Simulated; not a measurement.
# TePb: what the settings do to the optical spectrum

How far do the settings move the optical read-outs of TePb?

Program: an electronic-structure code. Level of theory: DFT, PBE, plane-wave PAW, default files, scalar-relativistic, independent-particle optical response without local fields. Results are calculated unless marked as measured.

## (1) Set-up

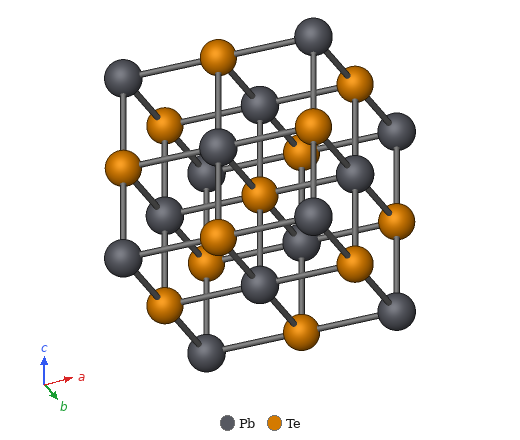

The starting structure, seen from a free direction (lead dark grey, tellurium orange). This picture shows the conventional cell, with its axes. Some periodic images of atoms are drawn too.

## (2) Spectrum

The spectrum is a sum over vertical transitions between filled and empty bands at the fixed density, so many empty bands are needed.

Contents of input.yaml:

```yaml
crystal:
  lattice:
    - [0.0, 3.231, 3.231]
    - [3.231, 0.0, 3.231]
    - [3.231, 3.231, 0.0]
  atoms:
    - { symbol: Pb, position: [0.0, 0.0, 0.0] }
    - { symbol: Te, position: [0.5, 0.5, 0.5] }
kpoints:
  mp_grid: { grid: [6, 6, 6] }
scf:
  occupations: { method: fixed }
hamiltonian:
  xc: pbe
  pseudopotentials: { kind: paw }
output:
  optics:
    e_range: [0, 22]
    de: 0.05
    sigma: 0.2
    nscf_kmesh: { grid: [10, 10, 10] }
    bands: { spectra_wanted_up_to: 22 }
```

Run with:

```sh
$ dft run input.yaml --threads 4 --pin off --max-ram 8192MiB --backend cpu --events-out ev --progress --plain --runs-dir out
```

Numbers of over 12 decimals in the logs are rounded to 6 here.

The program printed:

```text
[...]
Crystal: 2 atoms, lattice volume = 67.459 Å³
Basis set: ecut = 420 eV, 1363 PW (Γ)
Bands: 19, of which v1, the nominal top of the filled ones, is band 15 counted from 1 (14 counted from 0)
[...]
Space group: Fm-3m (ITA 225), of the structure as read, at distance tolerance 4.1e-5 Å
k-points: 16 of 216
[...]
preconditioner: auto → none  [insulator: Δε(μ)=0.728 eV  Ē_g=14.736 eV  n_scr=14 (ndim 8)  ℏωp=20.2 eV  f_vac=0.014  ε∞_Penn≈2.9]
[...]
SCF 1 converged in 9 iterations: F = -18887.165171 eV  dr2 = 3.49e-13
[...]
SCF converged after 9 iterations
Free energy (F): -18887.165171 eV
[...]
Fermi energy:    8.705625 eV
[...]
(head of the table of spectra)
# eps_inf(xx yy zz) = 29.411700 29.411700 29.411700
# eps_inf_bands = all
# eps_inf_summed_bands(xx yy zz) = 29.358825 29.358825 29.358825
# eps_inf_completed(xx yy zz) = 29.411700 29.411700 29.411700
# k_sum = mesh_cells
# eps2_relative_error = 0.0079
# eps_inf_relative_error = 0.0037
# f_sum_n_eff(xx yy zz) = 26.632369 26.632369 26.632369 of n_electrons = 30.000000
# f_sum_n_eff_momentum_only(xx yy zz) = 13.137839 13.137839 13.137839
# n_bands = 54
# n_bands_set_by = photon_energy
# valid_up_to_ev = 30.883549
# evaluated_top_ev = 70.500000
# all_electron_strengths = true
# band_completion = completed
# lanczos_steps = 6
# wanted_up_to_ev = 22.000000
# change_inside_cells = 0.0004 (estimated)
```

Wall time 4.5 s (4 threads of AMD EPYC 9R45, shared host); peak memory 0.89 GiB.

This step gave:

| Quantity | Value |
| --- | --- |
| electronic dielectric constant ε∞, mean over x, y and z (by symmetry where fewer were run) | 29.41 |
| absorption onset, first axis (α over 10⁴ cm⁻¹, or the direct gap if that lies higher) | 0.9269 eV |
| main peak of Im epsilon, first axis | 1.921 eV |
| centre of weight of the strongest loss peak in the window | 14.36 eV |
| photocurrent from vertical transitions in a film 500 nm thick on a perfect mirror (two passes), AM1.5G, no front reflection, all carriers collected | 52.35 mA/cm² |
| least direct gap on the mesh | 0.7302 eV |
| bands summed | 54 |
| spectra valid up to | 30.88 eV |
| program's estimate of the k-sum error in Im epsilon | 0.79 % |
| electrons in the f-sum | 26.63 |

The Im ε, any direction has structure finer than the step of the table below, so its rows give means over 2 eV, whole bins alone (the curve runs from 0 to 22 eV). Peaks (eV: height): 1.9: 87.2.

Table of Im ε, any direction by photon energy; means over each step:

```tsv
photon energy (eV)	Im ε, any direction
2	37.9
4	4.50
6	3.90
8	2.58
10	1.47
12	0.708
14	0.406
16	0.264
18	0.379
20	0.397
```

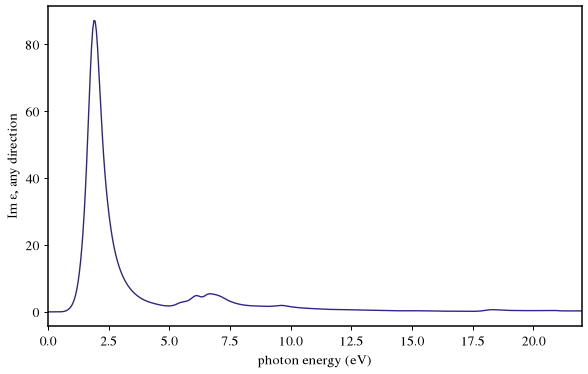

Im ε, any direction, plotted against photon energy.

## (3) Sum at the mesh points, 9×9×9

Without k·p interpolation the sum runs over the mesh points alone, as most programs do it; it is cheaper and noisier.

Edit input.yaml of step 2 so:

```diff
@@ -20,3 +20,4 @@
     sigma: 0.2
-    nscf_kmesh: { grid: [10, 10, 10] }
+    nscf_kmesh: { grid: [9, 9, 9] }
+    kdotp_interpolation: "off"
     bands: { spectra_wanted_up_to: 22 }
```

The program printed:

```text
[...]
Crystal: 2 atoms, lattice volume = 67.459 Å³
Basis set: ecut = 420 eV, 1363 PW (Γ)
Bands: 19, of which v1, the nominal top of the filled ones, is band 15 counted from 1 (14 counted from 0)
[...]
k-points: 16 of 216
[...]
SCF 1 converged in 9 iterations: F = -18887.165171 eV  dr2 = 3.49e-13
[...]
SCF converged after 9 iterations
Free energy (F): -18887.165171 eV
[...]
Fermi energy:    8.705625 eV
[...]
(head of the table of spectra)
# eps_inf(xx yy zz) = 28.906117 28.906117 28.906117
# eps_inf_bands = all
# eps_inf_summed_bands(xx yy zz) = 28.853231 28.853231 28.853231
# eps_inf_completed(xx yy zz) = 28.906117 28.906117 28.906117
# k_sum = mesh_points (output.optics.kdotp_interpolation: off)
# eps_inf_relative_error = 0.0285
# f_sum_n_eff(xx yy zz) = 26.588865 26.588865 26.588865 of n_electrons = 30.000000
# f_sum_n_eff_momentum_only(xx yy zz) = 13.108161 13.108161 13.108161
# n_bands = 54
# n_bands_set_by = photon_energy
# valid_up_to_ev = 31.210016
# evaluated_top_ev = 70.450000
# all_electron_strengths = true
# band_completion = completed
# lanczos_steps = 6
# wanted_up_to_ev = 22.000000
```

Wall time 1.9 s (4 threads); peak memory 0.48 GiB; 6.3 s of CPU time.

Read-outs, printed or worked out from the files:

```
electronic dielectric constant ε∞, mean over x, y and z (by symmetry where fewer were run) : 28.91
centre of weight of the strongest loss peak in the window                                  : 14.24 eV
least direct gap on the mesh                                                               : 0.9068 eV
spectra valid up to                                                                        : 31.21 eV
electrons in the f-sum                                                                     : 26.59
```

The sum runs over mesh points 0.19 Å⁻¹ apart with no interpolation, so peaks are partly noise of the mesh and static values carry its error.

The Im ε has structure finer than the step of the table below, so its rows give means over 2 eV, whole bins alone (the curve runs from 0 to 22 eV). Peaks (eV: height): base run 1.9: 87.2; sum at the mesh points, 9×9×9 1.9: 90.1.

The runs together. The Im ε by photon energy; means over each step:

```tsv
photon energy (eV)	base run	sum at the mesh points, 9×9×9
2	37.9	37.4
4	4.50	4.52
6	3.90	3.86
8	2.58	2.64
10	1.47	1.46
12	0.708	0.681
14	0.406	0.414
16	0.264	0.257
18	0.379	0.380
20	0.397	0.406
```

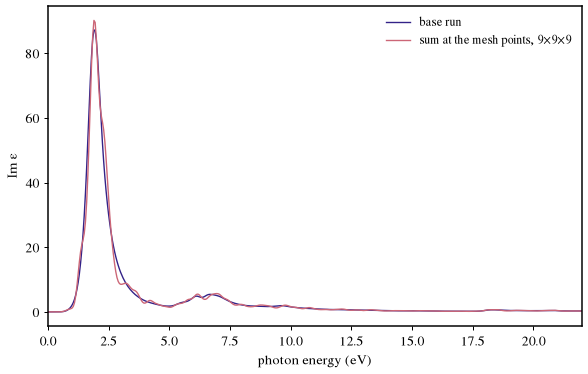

Im ε against photon energy.

ε∞ goes from 29.4 to 28.9, the least direct gap goes from 0.730 to 0.907 eV and the centre of weight of the strongest loss peak goes from 14.4 to 14.2 eV, in 42 % of the base run's time.

## (4) Norm-conserving files

Norm-conserving potentials need a higher cutoff and treat the core region otherwise than PAW, so they check the potentials.

This step: DFT, PBE, plane waves, norm-conserving files, scalar-relativistic, independent-particle optical response without local fields.

input.yaml, the sections that differ from step 3:

```yaml
hamiltonian:
  xc: pbe
  pseudopotentials: { kind: nc }
output:
  optics:
    e_range: [0, 22]
    de: 0.05
    sigma: 0.2
    nscf_kmesh: { grid: [10, 10, 10] }
    bands: { spectra_wanted_up_to: 22 }
# crystal, kpoints, scf: as in step 3
```

The program printed:

```text
[...]
Crystal: 2 atoms, lattice volume = 67.459 Å³
Basis set: ecut = 1120 eV, 5769 PW (Γ)
Bands: 19, of which v1, the nominal top of the filled ones, is band 15 counted from 1 (14 counted from 0)
[...]
k-points: 16 of 216
[...]
SCF 1 converged in 9 iterations: F = -5218.983720 eV  dr2 = 6.29e-8
[...]
SCF converged after 9 iterations
Free energy (F): -5218.983720 eV
[...]
Fermi energy:    8.937694 eV
[...]
(head of the table of spectra)
# eps_inf(xx yy zz) = 29.355794 29.355794 29.355794
# eps_inf_bands = all
# eps_inf_summed_bands(xx yy zz) = 29.298530 29.298530 29.298530
# eps_inf_completed(xx yy zz) = 29.355794 29.355794 29.355794
# k_sum = mesh_cells
# eps2_relative_error = 0.0082
# eps_inf_relative_error = 0.0037
# f_sum_n_eff(xx yy zz) = 27.571291 27.571291 27.571291 of n_electrons = 30.000000
# f_sum_n_eff_momentum_only(xx yy zz) = 29.349929 29.349929 29.349929
# n_bands = 56
# n_bands_set_by = photon_energy
# valid_up_to_ev = 32.630333
# evaluated_top_ev = 72.100000
# band_completion = completed
# lanczos_steps = 12
# wanted_up_to_ev = 22.000000
# change_inside_cells = 0.0006 (estimated)
```

Wall time 10 s (4 threads); peak memory 1.2 GiB.

Numbers from this step:

```
electronic dielectric constant ε∞, mean over x, y and z (by symmetry where fewer were run)                                                          : 29.36
absorption onset, first axis (α over 10⁴ cm⁻¹, or the direct gap if that lies higher)                                                               : 0.9302 eV
main peak of Im epsilon, first axis                                                                                                                 : 1.925 eV
centre of weight of the strongest loss peak in the window                                                                                           : 14.28 eV
photocurrent from vertical transitions in a film 500 nm thick on a perfect mirror (two passes), AM1.5G, no front reflection, all carriers collected : 52.22 mA/cm²
least direct gap on the mesh                                                                                                                        : 0.7336 eV
bands summed                                                                                                                                        : 56
spectra valid up to                                                                                                                                 : 32.63 eV
program's estimate of the k-sum error in Im epsilon                                                                                                 : 0.82 %
electrons in the f-sum                                                                                                                              : 27.57
```

The Im ε has structure finer than the step of the table below, so its rows give means over 2 eV, whole bins alone (the curve runs from 0 to 22 eV). Peaks (eV: height): base run 1.9: 87.2; norm-conserving files 1.9: 87.1.

The runs together. The Im ε by photon energy; means over each step:

```tsv
photon energy (eV)	base run	norm-conserving files
2	37.9	37.9
4	4.50	4.52
6	3.90	3.91
8	2.58	2.58
10	1.47	1.47
12	0.708	0.707
14	0.406	0.406
16	0.264	0.264
18	0.379	0.386
20	0.397	0.406
```

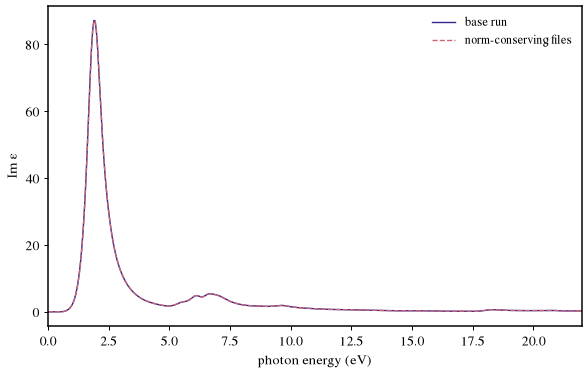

Im ε, plotted against photon energy.

ε∞ stays at 29.4, the least direct gap goes from 0.730 to 0.734 eV, the onset goes from 0.927 to 0.930 eV and the main peak stays at 1.92 eV, at 2.2 times the base run's time.

## (5) All-electron LAPW

The same functional with all electrons and no frozen core.

This step: DFT, PBE, all-electron LAPW, scalar-relativistic, independent-particle optical response without local fields.

Edit input.yaml of step 4 so:

```diff
@@ -14,3 +14,3 @@
   xc: pbe
-  pseudopotentials: { kind: nc }
+  pseudopotentials: { kind: all_electron, lapw: {} }
 output:
```

The program printed:

```text
[...]
Crystal: 2 atoms, lattice volume = 67.459 Å³
Basis set: ecut = 209.057576 eV, 459 PW (Γ), exchange–correlation at level 2
Bands: 36, of which v1, the nominal top of the filled ones, is band 30 counted from 1 (29 counted from 0)
[...]
k-points: 16 of 216
[...]
SCF 1 converged in 10 iterations: F = -752951.757965 eV  dr2 = 2.74e-13
[...]
SCF converged after 10 iterations
Free energy (F): -752951.757965 eV
[...]
Fermi energy:    11.824060 eV
[...]
(head of the table of spectra)
# eps_inf(xx yy zz) = 29.635185 29.635185 29.635185
# eps_inf_bands = summed_not_served
# eps_inf_summed_bands(xx yy zz) = 29.635185 29.635185 29.635185
# eps_inf_relative_error = 0.0308
# f_sum_n_eff(xx yy zz) = 29.353178 29.353178 29.353178 of n_electrons = 60.000000
# n_bands = 74
# n_bands_set_by = photon_energy
# valid_up_to_ev = 33.677316
# evaluated_top_ev = 198.000000
```

Wall time 6.5 s (4 threads); peak memory 0.55 GiB; 24 s of CPU time.

Numbers from this step:

| Item | Value |
| --- | --- |
| electronic dielectric constant ε∞, mean over x, y and z (by symmetry where fewer were run) | 29.64 |
| centre of weight of the strongest loss peak in the window | 14.50 eV |
| least direct gap on the mesh | 0.7290 eV |
| bands summed | 74 |
| spectra valid up to | 33.68 eV |
| electrons in the f-sum | 29.35 |

The sum runs over mesh points 0.17 Å⁻¹ apart with no interpolation, so peaks are partly noise of the mesh and static values carry its error.

The Im ε has structure finer than the step of the table below, so its rows give means over 2 eV, whole bins alone (the curve runs from 0 to 22 eV). Peaks (eV: height): base run 1.9: 87.2; all-electron LAPW 2.0: 95.6.

The runs together. Im ε against photon energy; means over each step:

```tsv
photon energy (eV)	base run	all-electron LAPW
2	37.9	37.9
4	4.50	4.65
6	3.90	3.92
8	2.58	2.57
10	1.47	1.47
12	0.708	0.706
14	0.406	0.411
16	0.264	0.269
18	0.379	0.368
20	0.397	0.402
```

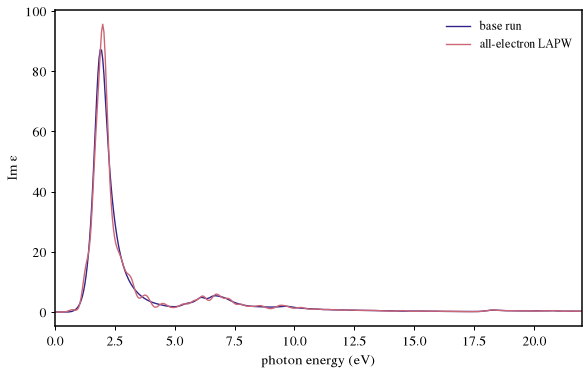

Im ε, plotted against photon energy.

ε∞ goes from 29.4 to 29.6, the least direct gap hardly moves (0.7302 to 0.7290 eV) and the centre of weight of the strongest loss peak goes from 14.4 to 14.5 eV, at 1.4 times the base run's time. This run lacks the estimate for the higher bands; the summed bands alone gave 29.4 in the other. Part of this change is the error of a sum at mesh points without interpolation, not the method.

## (6) Runs side by side

Times are for 4 threads of AMD EPYC 9R45, shared host. The series side by side:

```tsv
no.	run	least direct gap on the mesh (eV)	electronic dielectric constant ε∞, mean over x, y and z (by symmetry where fewer were run)	centre of weight of the strongest loss peak in the window (eV)	time	memory (GiB)
1	spectrum	0.7302	29.41	14.36	4.5 s	0.89
2	sum at the mesh points, 9×9×9 (k not converged)	0.9068	28.91	14.24	1.9 s	0.48
3	norm-conserving files	0.7336	29.36	14.28	10 s	1.2
4	all-electron LAPW (k not converged)	0.7290	29.64	14.50	6.5 s	0.55
```

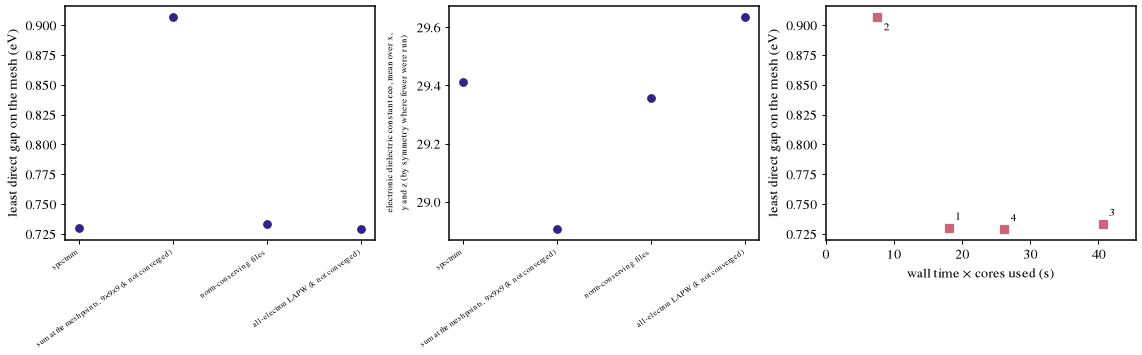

The series as plots; the last panel sets the first result against cost, with the runs numbered as in the table.

## (7) Outcome

- electronic dielectric constant ε∞, mean over x, y and z (by symmetry where fewer were run) (independent particles): 29.4
- absorption onset, first axis (α over 10⁴ cm⁻¹, or the direct gap if that lies higher): 0.927 eV
- main peak of Im epsilon, first axis: 1.92 eV
- centre of weight of the strongest loss peak in the window, first axis: 14.4 eV
- photocurrent from vertical transitions in a film 500 nm thick on a perfect mirror (two passes), AM1.5G, no front reflection, all carriers collected: 52.4 mA/cm²

ε∞ moves most in “sum at the mesh points, 9×9×9” (-2 %). It changes by under 1 % in “all-electron LAPW” and “norm-conserving files”. The absorption coefficient passes 10⁴ cm⁻¹ at 0.93 eV, in the infrared, so it absorbs across the visible. Across the runs of step 6 the least direct gap on the mesh runs from 0.729 eV (all-electron LAPW (k not converged)) to 0.907 eV (sum at the mesh points, 9×9×9 (k not converged)), while the wall time spans a factor of 5.3. Excitons and phonon-assisted transitions are missing, and so are local fields; PBE gaps are as a rule too small, which pulls the onset down and ε∞ up, while the missing spin-orbit coupling works the other way with such heavy atoms. In the base run ε includes the program's bounded estimate of what the bands above those summed add. Spin-orbit coupling is left out although heavy atoms are present.

[Logs are printed without paths, hosts, clocks, repeated set-up lines and the standing remarks that a program may print on its own settings, such as how far it seeks lower states.]

[Hosts, paths, dates, database ids (printed as entryN), source tags and the programs' standing remarks are cut or masked in the printed files.]
